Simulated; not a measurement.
# BAs: band gap under strain

BAs (space group F4̄3m, No. 216), with a = 4.809 Å. The plane perpendicular to [001] was stretched or squeezed and the cell left free along [001], as in a thin film on a substrate; bands by Quantum ESPRESSO with PBE. The gap is that between the band edges, searched over the whole zone.

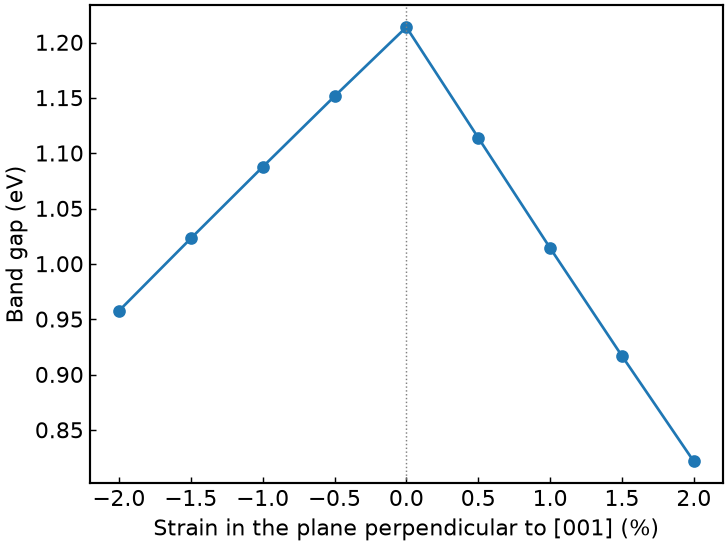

The gap is widest in the unstrained crystal, 1.21 eV, and narrows whichever way it is strained, by about 125 meV per percent of compression and 200 meV per percent of stretching at first. Such a kink is the mark of degenerate band edges: strain makes directions of the cubic crystal unequal, the levels or valleys part, and the one that moves into the gap sets it. Gaps from PBE tend to fall short of measured ones. The runs have no spin–orbit coupling.

Unless a measurement is named, the values are calculated.

Measured cost of this study's runs, whether or not they are used above (Quantum ESPRESSO's pw.x, PBE, BAs, 2 atoms, cutoff 84 Ry), all on 4 MPI ranks of Intel Xeon Platinum 8581C at 2.30GHz (Emerald Rapids), shared host:

| run | k-mesh | dense mesh | runs | wall time |
| --- | --- | --- | --- | --- |
| SCF | 6×6×6 | – | 1 | 2.5 s |
| cell relaxation | 8×8×8 | – | 1 | 12 s |
| SCF | 8×8×8 | – | 20 | 3.7 to 5.7 s each |
| states at fixed density | 12×12×12 | 12×12×12 | 9 | 9 to 9.6 s each |
| bands at fixed density | – | – | 36 | 2.4 to 15 s each |

Each time is that of one step. Some steps read the files of earlier runs, which need not all be listed here.

[This study's Quantum ESPRESSO runs used version 7.5.]
